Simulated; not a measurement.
# Si₉CO₁₈ (charge +1): single-point calculation (part 1 of 2)

Si₉CO₁₈ (defect cell, 28 atoms in the cell, total charge +1), computed with DFT, PBE, plane waves, PAW, spin-polarised.

The structure derives from a Materials Project entry. Figures and captions count atoms from 1; the log counts them from 0 in places.

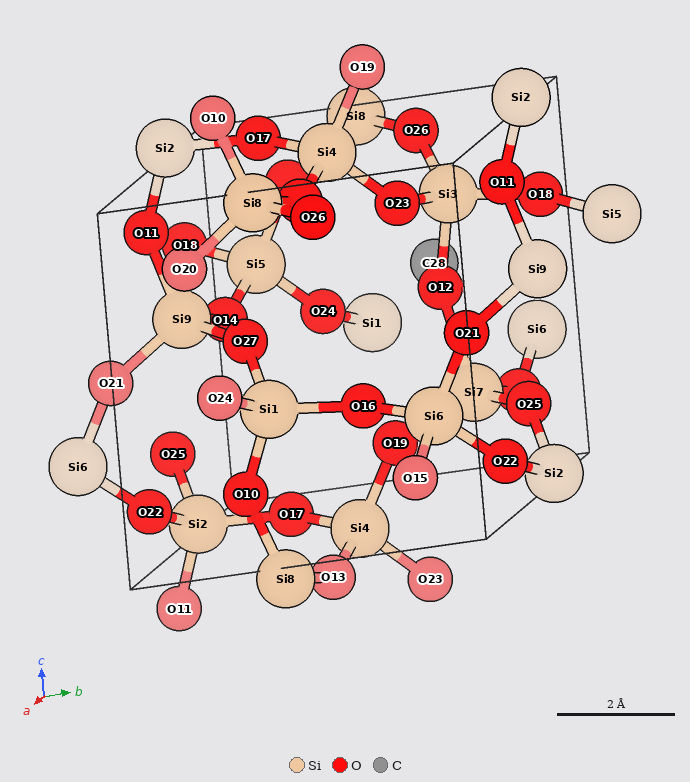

The input geometry (ball-and-stick view of the cell of the calculation, seen slightly off an axis; neighbours outside the cell are drawn fainter; atoms are numbered from 1 in the order of the input). An atom can appear more than once, as a periodic image. Near neighbours in the periodic cell (some may lie outside the picture): Si has 4 O at 1.59 to 1.92 Å; O has 2 Si at 1.59 to 1.66 Å; O has 1 C at 1.33 Å and 2 Si at 1.89 to 1.92 Å; C has 1 O at 1.33 Å.

## The input
```yaml
crystal:
  lattice:
    - [-2.5092161122, 4.3460897935, -5.50949995]
    - [5.0184322244, 0.0, -5.50949995]
    - [-2.5092161122, -4.3460897935, -5.50949995]
  atoms:
    - { symbol: Si, position: [0.8704702576, 0.38959797, 0.3976425494] }
    - { symbol: Si, position: [0.5412337498, 0.0635380981, 0.0604776288] }
    - { symbol: Si, position: [0.1991505541, 0.7325838837, 0.7695671055] }
    - { symbol: Si, position: [0.5150772523, 0.5031436008, 0.9835322627] }
    - { symbol: Si, position: [0.176192031, 0.1750208997, 0.6519499362] }
    - { symbol: Si, position: [0.8407454867, 0.8357742491, 0.3130822869], spin: 0.111 }
    - { symbol: Si, position: [0.2787326483, 0.7802201749, 0.2538177779] }
    - { symbol: Si, position: [0.9567225925, 0.4206773595, 0.9625947328], spin: 0.111 }
    - { symbol: Si, position: [0.6181834275, 0.0913108166, 0.6188352918] }
    - { symbol: O, position: [0.9304422699, 0.3221799121, 0.194573933] }
    - { symbol: O, position: [0.588613298, 0.0044217937, 0.854735474] }
    - { symbol: O, position: [0.2026466407, 0.688880094, 0.5282176078], spin: 0.111 }
    - { symbol: O, position: [0.7460108568, 0.4878591949, 0.9092709796], spin: 0.111 }
    - { symbol: O, position: [0.4092610965, 0.1472241218, 0.5626683555] }
    - { symbol: O, position: [0.071869597, 0.8405608831, 0.2016098661] }
    - { symbol: O, position: [0.7893935818, 0.6264748383, 0.3563187896], spin: 0.111 }
    - { symbol: O, position: [0.4572560339, 0.2978498436, 0.0355508678] }
    - { symbol: O, position: [0.1188367677, 0.96323389, 0.7189141097] }
    - { symbol: O, position: [0.4247059561, 0.5943737069, 0.1777892382] }
    - { symbol: O, position: [0.1104847988, 0.262373663, 0.8436262993] }
    - { symbol: O, position: [0.7703348615, 0.9252232505, 0.5060311261], spin: 0.111 }
    - { symbol: O, position: [0.7315592892, 0.9896541066, 0.1469611022] }
    - { symbol: O, position: [0.4146755376, 0.654905105, 0.8047774384] }
    - { symbol: O, position: [0.0663074878, 0.3152440062, 0.4826222039], spin: 0.111 }
    - { symbol: O, position: [0.3706348529, 0.9572440056, 0.2213052564] }
    - { symbol: O, position: [0.0468626057, 0.6116236702, 0.9192859442], spin: 0.111 }
    - { symbol: O, position: [0.6999218258, 0.2870489301, 0.5529400534] }
    - { symbol: C, position: [1.0421417655, 0.6288160305, 0.5638161495], spin: 0.111 }
  host:
    lattice:
      - [5.0184322244, 0.0, 0.0]
      - [-2.5092161122, 4.3460897935, 0.0]
      - [0.0, 0.0, 5.50949995]
    atoms:
      - { symbol: Si, position: [0.0, 0.4764209157, 0.3333333333] }
      - { symbol: Si, position: [0.5235790843, 0.5235790843, 0.0] }
      - { symbol: Si, position: [0.4764209157, 0.0, 0.6666666667] }
      - { symbol: O, position: [0.1583702947, 0.7439649869, 0.5389839658] }
      - { symbol: O, position: [0.5855946922, 0.8416297053, 0.8723172991] }
      - { symbol: O, position: [0.2560350131, 0.4144053078, 0.2056506324] }
      - { symbol: O, position: [0.4144053078, 0.2560350131, 0.7943493676] }
      - { symbol: O, position: [0.8416297053, 0.5855946922, 0.1276827009] }
      - { symbol: O, position: [0.7439649869, 0.1583702947, 0.4610160342] }
total_charge: 1
basis:
  ecutwfc: "300 eV"
  xc_grid: 2
  ecutrho_ratio: 8
kpoints:
  mp_grid: { grid: [2, 2, 2], shift: [0.5, 0.5, 0.5] }
hamiltonian:
  xc: pbe
scf:
  occupations: { method: gaussian, width: 0.01 }
output:
  forces: true
  eigenvalues: true
magnetization:
  spin_polarized: true
```

Run on 4 threads of Arm Neoverse V1, 24 GiB of memory available, shared host.

Command:
```bash
dft run input.yaml --threads 4 --pin off --max-ram 10240MiB --backend cpu --events-out ev --progress --plain --runs-dir out
```

## The program's output
```
Warning: basis.ecutwfc = 300 eV is below the records' recommended 420 eV, and the density's cutoff is lower with it unless basis.ecutrho_ratio is high enough to keep the records' density cutoff: compare with a run at a higher cutoff
Engine: dft, aarch64-unknown-linux-gnu
Pseudopotentials: kind: paw
Pseudopotential: Si, paw, valence charge 4, recommended cutoff 420 eV (normal), Si.paw
Pseudopotential: O, paw, valence charge 6, recommended cutoff 420 eV (normal), O.paw
Pseudopotential: C, paw, valence charge 4, recommended cutoff 420 eV (normal), C.paw
Functional definition: PBE
  parameter kappa = 0.804
  parameter beta = 0.06672455060314922
  exchange = pbe_x(kappa = kappa, mu = beta*pi^2/3)
  correlation = pbe_c(beta = beta)
Crystal: 28 atoms, lattice volume = 360.496 Å³
Basis set: ecut = 300 eV, 4281 PW (Γ), exchange–correlation on 120×120×120 points (8 copies of the dense FFT grid, shifted against one another)
Bands: 102, of which v1, the nominal top of the filled ones, is band 74 counted from 1 (73 counted from 0)
Symmetry: 1 space group operations
Space group: P1 (ITA 1), of the structure as read, at distance tolerance 7.1e-5 Å
Magnetic group: BNS 1.1 (UNI 1), of the structure as read, at distance tolerance 7.1e-5 Å
k-points: 4 of 8 (time reversal used)
Non-local potential: Si, projectors of the file, l = 0: 2, l = 1: 2, l = 2: 2
Non-local potential: O, projectors of the file, l = 0: 2, l = 1: 2, l = 2: 1
Non-local potential: C, projectors of the file, l = 0: 2, l = 1: 2, l = 2: 1
PAW form: soft (Blöchl's): semilocal exchange-correlation on the pseudo side does not see the compensation charge
PAW one-centre angular grid: Si, 110 points (default); XC on 64 Gauss nodes
PAW one-centre angular grid: O, 110 points (default); XC on 64 Gauss nodes
PAW one-centre angular grid: C, 110 points (default); XC on 64 Gauss nodes
Initial density: superposition of atomic densities (chi_scale 0.1, normalization cell, long waves kept (reshape's long-wave potential 0.04 eV rms))
Starting moments: Σ|m| = 0.999 μB on 9 of 28 sites
Initial wavefunctions: pseudopotential atomic-orbital guess
Functional: x = pbe(κ = 0.804, μ = 0.2195149727645171), c = pbe(β = 0.06672455060314922)
SCF iter   1: F=—  HF=-16223.805502 eV  |F-HF|=—  |Δ(HF+E_count)|=         —  Δρ=6.70e-2 (↑6.49e-2 ↓6.70e-2)  dr2=5.87e1  dr2_m=3.58e-1  M=1.000 μB ∫|m|=1.052 μB  β_m=0.30  ethr=3.10e-3  ⟨swp⟩=6.4  Hψ=3388  notcnv=0  defer=121
preconditioner: auto → Resta (q_TF=auto, 2.349 Å⁻¹)  ε∞=3.2  [insulator: Δε(μ)=0.112 eV  Ē_g=13.850 eV  σ=0.010 eV  W_gap=1.00  n_scr=88 (ndim 8)  ℏωp=20.6 eV  f_vac=0.020  D(μ)=0.00/eV (n_scr^D=0)  ε∞_Penn≈3.2]
spin=Collinear: Resta preconditioning applied to the charge; magnetization (m = ρ↑ − ρ↓) channel mixes plain (no charge-response kernel on spin).
SCF iter   2: F=—  HF=-16210.162692 eV  |F-HF|=—  |Δ(HF+E_count)|=    1.36e1  Δρ=3.31e-2 (↑3.27e-2 ↓3.31e-2)  dr2=1.41e1  dr2_m=2.14e-1  M=1.000 μB ∫|m|=1.050 μB  β_m=0.30  ethr=3.10e-3  ⟨swp⟩=3.0  Hψ=1594  notcnv=0  defer=187
SCF iter   3: F=—  HF=-16206.922767 eV  |F-HF|=—  |Δ(HF+E_count)|=    3.24e0  Δρ=1.87e-2 (↑1.87e-2 ↓1.75e-2)  dr2=1.87e0  dr2_m=1.22e-1  M=1.000 μB ∫|m|=1.052 μB  β_m=0.30  ethr=3.10e-3  ⟨swp⟩=3.0  Hψ=1456  notcnv=0  defer=193
SCF iter   4: F=—  HF=-16206.747718 eV  |F-HF|=—  |Δ(HF+E_count)|=   1.75e-1  Δρ=5.20e-3 (↑4.86e-3 ↓5.20e-3)  dr2=9.25e-2  dr2_m=6.62e-2  M=1.000 μB ∫|m|=1.049 μB  β_m=0.30  ethr=1.27e-3  ⟨swp⟩=3.0  Hψ=1565  notcnv=0  defer=195
SCF iter   5: F=—  HF=-16206.791214 eV  |F-HF|=—  |Δ(HF+E_count)|=   4.35e-2  Δρ=3.77e-3 (↑3.71e-3 ↓3.77e-3)  dr2=2.67e-2  dr2_m=3.81e-2  M=1.000 μB ∫|m|=1.052 μB  β_m=0.30  ethr=6.29e-5  ⟨swp⟩=2.6  Hψ=1032  notcnv=0  defer=195
SCF iter   6: F=—  HF=-16206.831260 eV  |F-HF|=—  |Δ(HF+E_count)|=   4.00e-2  Δρ=2.72e-3 (↑2.72e-3 ↓2.64e-3)  dr2=5.07e-3  dr2_m=2.23e-2  M=1.000 μB ∫|m|=1.054 μB  β_m=0.30  ethr=1.81e-5  ⟨swp⟩=3.0  Hψ=1341  notcnv=0  defer=195
SCF iter   7: F=—  HF=-16206.849113 eV  |F-HF|=—  |Δ(HF+E_count)|=   1.79e-2  Δρ=2.03e-3 (↑2.03e-3 ↓1.93e-3)  dr2=7.66e-4  dr2_m=1.27e-2  M=1.000 μB ∫|m|=1.056 μB  β_m=0.30  ethr=3.45e-6  ⟨swp⟩=3.0  Hψ=1251  notcnv=0  defer=195
Mixer restart at iter 7: flushing history
spin-set hold released at iteration 7 (site moments contracting): the magnetisation degrees of freedom join the quasi-Newton model from the next iteration; the mixer history was flushed
SCF iter   8: F=—  HF=-16206.856227 eV  |F-HF|=—  |Δ(HF+E_count)|=   7.11e-3  Δρ=1.52e-3 (↑1.52e-3 ↓1.46e-3)  dr2=4.11e-4  dr2_m=7.22e-3  M=1.000 μB ∫|m|=1.058 μB  β_m=0.65  ethr=5.21e-7  ⟨swp⟩=2.5  Hψ=1457  notcnv=0  defer=195
SCF iter   9: F=—  HF=-16206.866066 eV  |F-HF|=—  |Δ(HF+E_count)|=   9.84e-3  Δρ=1.64e-4 (↑1.64e-4 ↓8.06e-5)  dr2=5.83e-5  dr2_m=3.47e-5  M=1.000 μB ∫|m|=1.069 μB  β_m=0.79  ethr=2.80e-7  ⟨swp⟩=3.0  Hψ=1766  notcnv=0  defer=195
SCF iter  10: F=—  HF=-16206.865756 eV  |F-HF|=—  |Δ(HF+E_count)|=   3.10e-4  Δρ=6.18e-5 (↑5.80e-5 ↓6.18e-5)  dr2=2.89e-5  dr2_m=3.69e-6  M=1.000 μB ∫|m|=1.070 μB  β_m=0.76  ethr=3.97e-8  ⟨swp⟩=2.2  Hψ=1470  notcnv=0  defer=195
SCF iter  11: F=—  HF=-16206.865758 eV  |F-HF|=—  |Δ(HF+E_count)|=   1.15e-6  Δρ=2.39e-5 (↑2.39e-5 ↓1.21e-5)  dr2=2.58e-6  dr2_m=4.31e-7  M=1.000 μB ∫|m|=1.070 μB  β_m=0.77  ethr=1.96e-8  ⟨swp⟩=2.0  Hψ=1209  notcnv=0  defer=195
SCF iter  12: F=—  HF=-16206.865758 eV  |F-HF|=—  |Δ(HF+E_count)|=   7.48e-7  Δρ=7.07e-6 (↑7.07e-6 ↓5.89e-6)  dr2=3.42e-7  dr2_m=3.70e-8  M=1.000 μB ∫|m|=1.070 μB  β_m=0.76  ethr=1.75e-9  ⟨swp⟩=2.0  Hψ=1209  notcnv=0  defer=195
SCF iter  13: F=—  HF=-16206.865758 eV  |F-HF|=—  |Δ(HF+E_count)|=   6.34e-8  Δρ=2.88e-6 (↑2.88e-6 ↓2.54e-6)  dr2=6.77e-8  dr2_m=8.34e-9  M=1.000 μB ∫|m|=1.070 μB  β_m=0.78  ethr=6.80e-11  ⟨swp⟩=15.1  Hψ=5131  notcnv=0
SCF iter  14: F=-16206.865758 eV  HF=-16206.865758 eV  |F-HF|=1.67e-10  |Δ(HF+E_count)|=   2.08e-8  Δρ=8.55e-7 (↑8.55e-7 ↓8.20e-7)  dr2=7.12e-9  dr2_m=7.55e-10  M=1.000 μB ∫|m|=1.070 μB  ethr=4.61e-11  ⟨swp⟩=3.5  Hψ=2028  notcnv=0
SCF 1 converged in 14 iterations: F = -16206.865758 eV  dr2 = 7.12e-9
  greatest PAW one-centre occupation: 0.871 electrons in one spin orbital (limit 2), on the O atom at site 11 (counted from 0), in its partial waves of l = 0
```

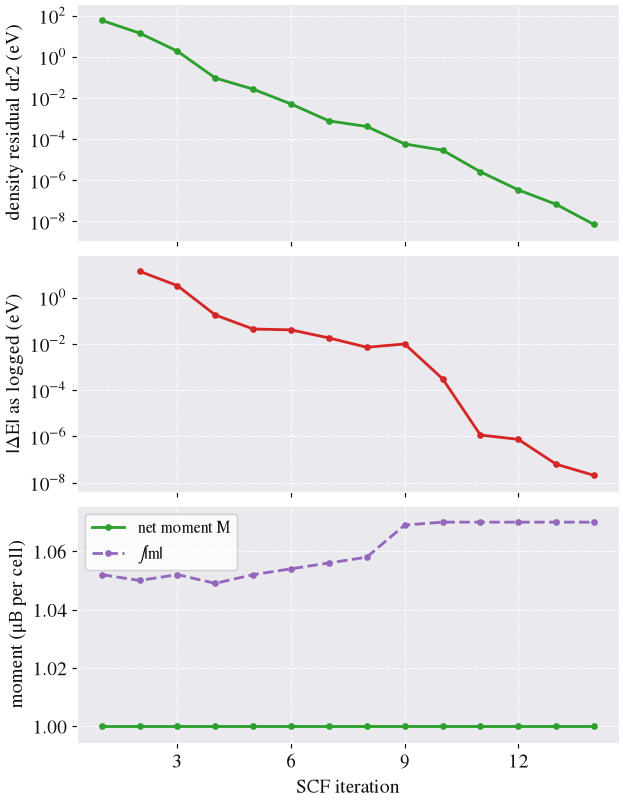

Convergence of the self-consistent field: density residual dr2, size of the energy change and magnetic moment against the SCF iteration. The residual falls at every step. The net moment stays at 1.0 μB per cell.

```
SCF converged after 14 iterations
Magnetization: 1.0000 μB (74.0000 up, 73.0000 down)
Absolute magnetization: 1.0723 μB (∫|ρ↑−ρ↓|, with the PAW one-centre terms)
Spin contamination: 0.0035 ħ² per cell (⟨S²⟩ above its minimum at these occupations)
```

The run behind this (28 atoms in its input) took 12 s of wall time on 4 threads of Arm Neoverse V1. The machine was shared, and the program was a development build.
